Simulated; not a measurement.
# CHN (singlet): inputs that go wrong at distance N1–H3 = 2.737 Å

4 inputs are run for CHN (singlet) as typed; the log has to tell whether the result can be used and what must change.

The runs use an electronic-structure code, Gaussian basis; the settings change from run to run.

22 further runs of the same task are left out: 1 for a mislabelled method, 12 that didn't finish, 9 set aside as unsound or not needed.

**1. The system**

The geometry derives from a PBE0/def2-TZVP stationary point (not a proven minimum). One bond is set to the value named and the two fragments are kept rigid.

3 atoms, charge 0, spin multiplicity 1.

Atoms are counted from 1 here; the program's logs count them from 0.

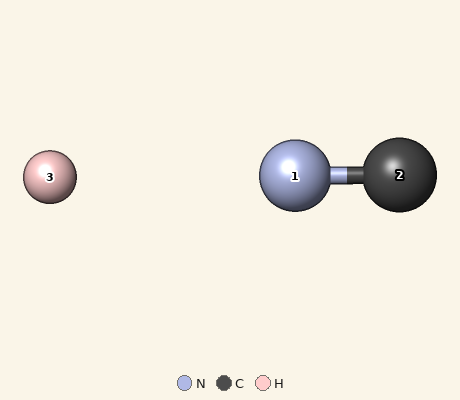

The geometry (nitrogen light blue, carbon dark grey, hydrogen pink); atoms are numbered from 1 in the order of the file.

As a file:

```xyz
3
charge 0, multiplicity 1
N     0.0000    0.0000   -0.5245
C     0.0000    0.0000   -1.6880
H     0.0000    0.0000    2.2125
```

**2. Try 1**

The input, in.yaml:

```yaml
crystal:
  periodic: [false, false, false]
  atoms:
    - {symbol: N, position_ang: [0.000000, 0.000000, -0.524511]}
    - {symbol: C, position_ang: [0.000000, 0.000000, -1.687979]}
    - {symbol: H, position_ang: [0.000000, 0.000000, 2.212489]}
basis:
  gaussian: {orbitals: 6-31G}
correlation: {method: fic_mrcisd_q_relaxed, electrons: outside_noble_gas, active_space: {window: {electrons: 8, orbitals: 4}, states: [{multiplicity: 1, weights: [1, 0.5, 1]}]}}
scf: {lower_state_search: off}
```

Launch:

```
dft run in.yaml --threads 1 --pin off --events-out ev --progress --plain --max-ram 2393MiB
```

The log of the run:

```text
Functional definition: HF
  name "HF"
  cite "Fock, Z. Phys. 61, 126 (1930) doi:10.1007/BF01340294"
  parent pbe
  exchange = exact_x
  correlation = 0
these checks for a lower state are left out or cut short: stability, starts, cluster_reference, orbital_swaps, neighbouring_geometries, increment
451 factors; integrals over basis functions are off by at most 3.6e-8 eV
mean field evaluation 1: about -2513.7645 eV, gradient 2.7e1 eV
mean field evaluation 2: about -2513.7766 eV, gradient 2.7e1 eV
mean field evaluation 4: about -2516.5407 eV, gradient 7.0e0 eV
mean field evaluation 8: about -2516.7857 eV, gradient 2.9e-1 eV
mean field -2516.78689878 eV, -92.4902125909 hartree, gradient 4.8e-6 eV, S^2 0.000000; 0 other end points of the search recorded, 0 dependent functions left out
reference -2516.78689878 eV, -92.4902125909 hartree; 7, 7 occupied and 13, 13 virtual orbitals, 451 factors
Error: 3 states are sought, and the space of determinants holds 1 states of this symmetry and spin
```

It took 0.12 s on 1 thread of Arm Neoverse V1, shared host.

Diagnosis: The run stopped with an error. It says: «3 states are sought, and the space of determinants holds 1 states of this symmetry and spin». Cure: ask for fewer states or enlarge the space.

**3. Try 2**

The input, in.yaml:

```yaml
crystal:
  periodic: [false, false, false]
  atoms:
    - {symbol: N, position_ang: [0.000000, 0.000000, -0.524511]}
    - {symbol: C, position_ang: [0.000000, 0.000000, -1.687979]}
    - {symbol: H, position_ang: [0.000000, 0.000000, 2.212489]}
basis:
  gaussian: {orbitals: 6-31G}
correlation: {method: sc_nevpt2, electrons: valence, active_space: {window: {electrons: 10, orbitals: 6}}}
scf: {lower_state_search: full}
output: {forces: true}
```

The command is unchanged.

The log of the run:

```text
Functional definition: HF
  name "HF"
  cite "Fock, Z. Phys. 61, 126 (1930) doi:10.1007/BF01340294"
  parent pbe
  exchange = exact_x
  correlation = 0
291 factors; integrals over basis functions are off by at most 1.9e-4 eV
mean field evaluation 1: about -2513.7645 eV, gradient 2.7e1 eV
mean field evaluation 2: about -2513.7764 eV, gradient 2.7e1 eV
mean field evaluation 4: about -2516.5405 eV, gradient 7.0e0 eV
mean field evaluation 8: about -2516.7854 eV, gradient 2.9e-1 eV
mean field evaluation 16: about -2515.1988 eV, gradient 2.7e-1 eV
mean field evaluation 32: about -2516.3041 eV, gradient 3.6e0 eV
mean field -2516.78666750 eV, -92.4902040915 hartree, gradient 4.8e-6 eV, S^2 0.000000; 3 other end points of the search recorded, 0 dependent functions left out; unrestricted orbitals would lower it
reference -2516.78666750 eV, -92.4902040915 hartree; 7, 7 occupied and 13, 13 virtual orbitals, 291 factors
state -2520.80936891 eV, -92.6380356416 hartree
state -2520.80936891 eV, -92.6380356416 hartree; corrected -2525.51987796 eV, -92.8111436561 hartree
the calculation of the forces begins
Error: an active orbital is full or empty, and SC-NEVPT2 has no forces then: leave it out of the active space
```

Wall time 0.21 s (1 thread of Arm Neoverse V1, shared host).

**Diagnosis.** The run stopped with an error. It says: «an active orbital is full or empty, and SC-NEVPT2 has no forces then: leave it out of the active space». Cure: drop the forces, or choose an active space whose orbitals are all partly filled.

**4. Try 3**

The input, in.yaml:

```yaml
crystal:
  periodic: [false, false, false]
  atoms:
    - {symbol: N, position_ang: [0.000000, 0.000000, -0.524511]}
    - {symbol: C, position_ang: [0.000000, 0.000000, -1.687979]}
    - {symbol: H, position_ang: [0.000000, 0.000000, 2.212489]}
basis:
  gaussian: {orbitals: "6-31G*"}
correlation: {method: sc_nevpt2, electrons: all, active_space: {window: {electrons: 2, orbitals: 2}}}
accuracy: high
magnetization: {spin_polarized: true, initial_magnetization: 0}
```

Launched as before.

The log of the run:

```text
Error: invalid value for `correlation.active_space`: it starts from restricted Hartree–Fock orbitals; set hamiltonian.xc: hf without magnetization.spin_polarized
```

It took 0.03 s on 1 thread of Arm Neoverse V1, shared host.

Diagnosis: The run was refused. An active space is asked on unrestricted orbitals. Fix: drop spin_polarized: true.

**5. Try 4**

The input, in.yaml:

```yaml
crystal:
  periodic: [false, false, false]
  atoms:
    - {symbol: N, position_ang: [0.000000, 0.000000, -0.524511]}
    - {symbol: C, position_ang: [0.000000, 0.000000, -1.687979]}
    - {symbol: H, position_ang: [0.000000, 0.000000, 2.212489]}
basis:
  gaussian: {orbitals: "6-31++G**"}
correlation: {method: sc_nevpt2, electrons: outside_noble_gas, active_space: {window: {electrons: 2, orbitals: 2}, places: [1, 2]}}
accuracy: high
```

The command is unchanged.

The log of the run:

```text
Error: invalid value for `correlation.active_space`: name one of window, places and ras
```

It took 0.03 s on 1 thread of Arm Neoverse V1, shared host.

What is wrong: The run was refused. The active space is defined twice. Fix: keep one definition.

**6. Summary**

```csv
try,level,ended,cause,time
1,"MRCISD+Q(relaxed)(8,4)/6-31G",stopped by an error,"3 states are sought, and the space of determinants holds 1 states of this symmetry and spin",0.12 s
2,"NEVPT2(10,6)/6-31G",stopped by an error,"an active orbital is full or empty, and SC-NEVPT2 has no forces then: leave it out of the active space",0.21 s
3,"NEVPT2(2,2)/6-31G*",refused,an active space is asked on unrestricted orbitals,0.03 s
4,"NEVPT2(2,2)/6-31++G**",refused,the active space is defined twice,0.03 s
```

2 stopped by an error, 2 refused.
